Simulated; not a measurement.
## Pt: single-point calculation

System: Pt (P2₁/m, 4 atoms in the cell).
Method: DFT PBEsol, scalar-relativistic, plane waves, PAW, no spin polarisation.

The structure derives from a Materials Project entry. It belongs to a series of runs on one base structure; here: mode 1 (-16.0 1/cm) frozen in, largest displacement +0.050 A. Figures and captions count atoms from 1; the log counts them from 0 in places.

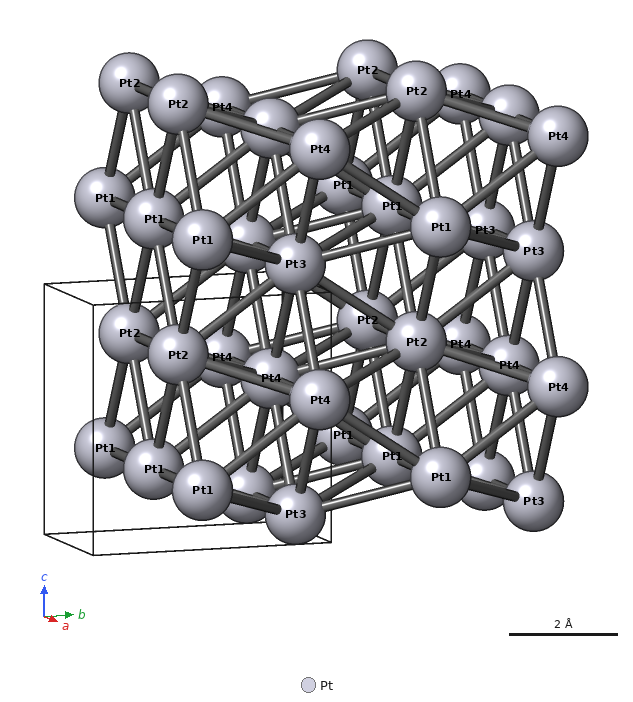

Fig. 1: The structure as given in the input (ball-and-stick view of the cell of the calculation, repeated 2 × 2 × 2, seen slightly off an axis; atoms are numbered from 1 in the order of the input). An atom can appear more than once, as a periodic image. Near neighbours in the periodic cell (some may lie outside the picture): Pt has 12 Pt at 2.73 to 2.88 Å.

## The input
```yaml
crystal:
  lattice:
    - [-2.7251696203, 0.0, 0.0]
    - [0.0, 0.0, -4.7068056308]
    - [0.0, -4.7201322416, 0.0]
  atoms:
    - { symbol: Pt, position: [1.0183474818, 0.25, 0.3333333333] }
    - { symbol: Pt, position: [0.5183474818, 0.25, 0.8333333333] }
    - { symbol: Pt, position: [0.4816525182, 0.75, 0.1666666667] }
    - { symbol: Pt, position: [-0.0183474818, 0.75, 0.6666666667] }
basis:
  ecutwfc: 420
kpoints:
  mp_grid: { grid: [22, 14, 14] }
hamiltonian:
  xc: pbesol
scf:
  occupations: { method: gaussian, width: 0.15 }
output:
  forces: true
  stress: true
  eigenvalues: true
```

Hardware: 2 threads of AMD EPYC (Zen 5), 32 GiB of memory available, shared host.

Command:
```bash
dft run input.yaml --threads 2 --pin off --max-ram 5120MiB --backend cpu --events-out ev --progress --plain --runs-dir out
```

## Output
```
Engine: dft, x86_64-unknown-linux-gnu
Pseudopotentials: kind: paw
Pseudopotential: Pt, paw, valence charge 18, recommended cutoff 420 eV (normal), Pt.paw
Functional definition: PBEsol
  exchange = pbesol_x
  correlation = pbesol_c
Crystal: 4 atoms, lattice volume = 60.544 Å³
Basis set: ecut = 420 eV, 1185 PW (Γ), exchange–correlation on 40×64×64 points (8 copies of the dense FFT grid, shifted against one another)
Bands: 44, of which v1, the nominal top of the filled ones, is band 36 counted from 1 (35 counted from 0)
Symmetry: 8 space group operations
Space group: P21/m (ITA 11), of the structure as read, at distance tolerance 3.9e-5 Å
k-points: 1248 of 4312
Non-local potential: Pt, projectors of the file, l = 0: 3, l = 1: 2, l = 2: 2, l = 3: 1
PAW form: soft (Blöchl's): semilocal exchange-correlation on the pseudo side does not see the compensation charge
PAW frozen core: Pt, regenerated for the run's functional, and the local potential with it (the file was generated under x = pbe(κ = 0.804, μ = 0.2195149727645171), c = pbe(β = 0.06672455060314922))
PAW one-centre angular grid: Pt, 590 points (default); XC on 64 Gauss nodes
Initial density: superposition of atomic densities (neutral atoms: chi_scale 0, normalization atom), corrected by the library's trained network
Initial wavefunctions: pseudopotential atomic-orbital guess
Functional: x = pbesol(κ = 0.804, μ = 0.12345679012345678), c = pbesol(β = 0.046)
SCF iter   1: F=—  HF=-49535.073915 eV  |F-HF|=—  |Δ(HF+E_count)|=         —  Δρ=9.36e-3  dr2=3.31e-2  ethr=1.77e-3  ⟨swp⟩=5.6  Hψ=191553  notcnv=0  defer=466
preconditioner: auto → Kerker (q_TF=auto, 2.808 Å⁻¹)  [metal: Δε(μ)=0.000 eV  Ē_g=9.239 eV  σ=0.150 eV  W_gap=0.00  n_scr=22 (ndim 8)  ℏωp=30.2 eV  f_vac=0.000  D(μ)=6.94/eV (n_scr^D=86)]
SCF iter   2: F=—  HF=-49535.069250 eV  |F-HF|=—  |Δ(HF+E_count)|=   4.66e-3  Δρ=4.73e-3  dr2=8.65e-3  ethr=4.59e-5  ⟨swp⟩=1.8  Hψ=73504  notcnv=0  defer=466
SCF iter   3: F=—  HF=-49535.067336 eV  |F-HF|=—  |Δ(HF+E_count)|=   1.91e-3  Δρ=6.62e-4  dr2=1.45e-4  ethr=1.20e-5  ⟨swp⟩=2.0  Hψ=75675  notcnv=0  defer=466
SCF iter   4: F=—  HF=-49535.067350 eV  |F-HF|=—  |Δ(HF+E_count)|=   1.36e-5  Δρ=1.10e-4  dr2=6.62e-6  ethr=2.01e-7  ⟨swp⟩=1.7  Hψ=70447  notcnv=0  defer=466
SCF iter   5: F=—  HF=-49535.067325 eV  |F-HF|=—  |Δ(HF+E_count)|=   2.48e-5  Δρ=2.90e-5  dr2=2.64e-7  ethr=9.20e-9  ⟨swp⟩=2.4  Hψ=94364  notcnv=0  defer=466
SCF iter   6: F=-49535.067325 eV  HF=-49535.067325 eV  |F-HF|=6.00e-9  |Δ(HF+E_count)|=   4.02e-8  Δρ=5.72e-6  dr2=1.65e-8  ethr=1.39e-10  ⟨swp⟩=7.5  Hψ=201702  notcnv=0
SCF 1 converged in 6 iterations: F = -49535.067325 eV  dr2 = 1.65e-8
  greatest PAW one-centre occupation: 1.000 electrons in one spin orbital (limit 2), on the Pt atom at site 3 (counted from 0), in its partial waves of l = 0
```

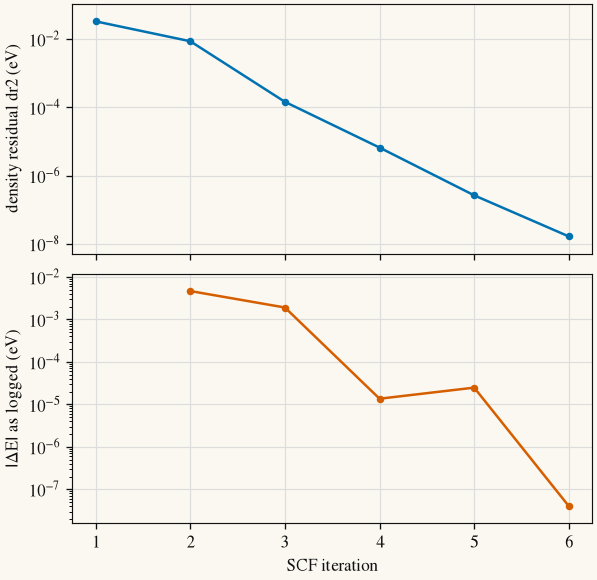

Fig. 2: Convergence of the self-consistent field: density residual dr2 and size of the energy change against the SCF iteration. The residual falls at every step.

```
SCF converged after 6 iterations
Free energy (F): -49535.067325 eV
Harris-Foulkes:  -49535.067325 eV  (|F-HF|=6.00e-9)
Internal energy: -49534.987587 eV  (E = F + TS)
E sigma→0 (E₀):  -49535.027456 eV
Entropy (-TS):   -0.079738 eV (-19.934 meV/atom)
Fermi energy:    23.085103 eV
--- Per-component energies (eV) ---
  E_band       = -533.952962
  E_kinetic    = 2552.238230
  E_local      = -5884.381235  (includes V_loc(G=0)·N_el)
  E_nonlocal   = 812.002422
  E_hartree    = 2180.154912
  E_xc         = -1041.697340
  E_vxc        = -1210.090065  (∫ρ·V_xc dr)
  E_paw        = -37265.373198  (= ΣΔE_a)
  E_vpaw       = -1164.024145  (= ΣTr[D̂ρ^β])
  E_aug_tail   = 0.000749  (compensation charges beyond the density's cutoff)
  E_ewald      = -10889.080053
  E_core_change = 1.147925  (= ΣΔE_core)
  E_smearing   = -0.079738  (= −TS)
  E_closure    = 0.000000  (closes the sum)
  Σ components = -49535.067325   (vs F -49535.067325, Δ=0.00e0)
--- Forces (eV/Å), atoms counted from 1 ---
  atom   1  Pt    -0.00649829    -0.03461402     0.00000000
  atom   2  Pt    -0.00649829    -0.03461402     0.00000000
  atom   3  Pt     0.00649829     0.03461402     0.00000000
  atom   4  Pt     0.00649829     0.03461402     0.00000000
  max |Σ_I F_I| component: 8.67e-19 eV/Å
--- Stress (GPa, compression-positive) ---
        0.629726      -0.332532       0.000000
       -0.332532       0.190268       0.000000
        0.000000       0.000000      -0.190462
  P = ⅓ Tr σ = 0.2098 GPa (2.098 kbar)
--- Band table (eV; the first three rows and the last of 1248) ---
  k-point 0: bands = ["-75.4235", "-75.3988", "-75.3867", "-75.3782", "-29.8884", "-29.8368", "-29.7165", "-29.5675", "-29.5283", "-29.4907", "-29.4665", "-29.4287", "-29.4067", "-29.3936", "-29.3931", "-29.3168", "12.8475", "15.5730", "16.2386", "16.3249", "16.9770", "18.8334", "19.3759", "19.4483", "19.4590", "19.7473", "19.7713", "19.8832", "19.8952", "20.2180", "20.9103", "21.3433", "22.1289", "22.6341", "23.0396", "23.0606", "23.4024", "23.6199", "25.4029", "26.9365", "28.0940", "30.5310", "32.1028", "32.9638"]
  k-point 1: bands = ["-75.4231", "-75.3985", "-75.3873", "-75.3784", "-29.8829", "-29.8315", "-29.7146", "-29.5660", "-29.5322", "-29.4895", "-29.4703", "-29.4323", "-29.4108", "-29.3956", "-29.3911", "-29.3172", "12.8960", "15.6183", "16.2363", "16.3378", "17.0070", "18.8335", "19.3844", "19.4658", "19.4800", "19.7618", "19.7657", "19.7944", "19.8994", "20.2155", "20.8751", "21.3017", "21.7323", "22.7911", "23.0612", "23.3358", "23.3479", "23.5475", "24.8500", "27.5617", "28.0880", "30.1603", "31.9661", "33.5312"]
  k-point 2: bands = ["-75.4219", "-75.3977", "-75.3889", "-75.3789", "-29.8669", "-29.8161", "-29.7093", "-29.5616", "-29.5430", "-29.4860", "-29.4825", "-29.4419", "-29.4249", "-29.4007", "-29.3845", "-29.3185", "13.0403", "15.7511", "16.2096", "16.3872", "17.0969", "18.8197", "19.3898", "19.5178", "19.5640", "19.5782", "19.7149", "19.8054", "19.9885", "20.1498", "20.7318", "21.0972", "21.3205", "22.8558", "23.0626", "23.1412", "23.3426", "23.9694", "24.0211", "28.0704", "28.5716", "29.6243", "31.5877", "34.7370"]
  k-point 1247: bands = ["-75.3825", "-75.3825", "-75.3825", "-75.3825", "-29.8964", "-29.8964", "-29.8678", "-29.8678", "-29.5439", "-29.5439", "-29.5219", "-29.5219", "-29.4402", "-29.4402", "-29.4335", "-29.4335", "16.0475", "16.0475", "16.1512", "16.1512", "17.4717", "17.4717", "17.5479", "17.5479", "21.0842", "21.0842", "21.1472", "21.1472", "21.8261", "21.8261", "22.4068", "22.4068", "23.5231", "23.5231", "23.5324", "23.5324", "24.4725", "24.4725", "24.9888", "24.9888", "29.6231", "29.6231", "30.0000", "30.0000"]
```

## Key numbers

| quantity | value |
| --- | --- |
| outcome | converged |
| space group (tolerance 0.01 Å) | P2₁/m (11) |
| electrons treated | 72 |
| free energy | −49535.0673 eV |
| Fermi energy | 23.085 eV |
| gap on the k-point mesh | none (metallic) |
| pressure | 0.21 GPa |
| largest force (length of the vector) | 0.035 eV/Å |
| wall time | 18 s (CPU time 35 s) |
| peak memory | 2.1 GiB |

## Remarks

Spin–orbit coupling is left out, which matters for Pt.
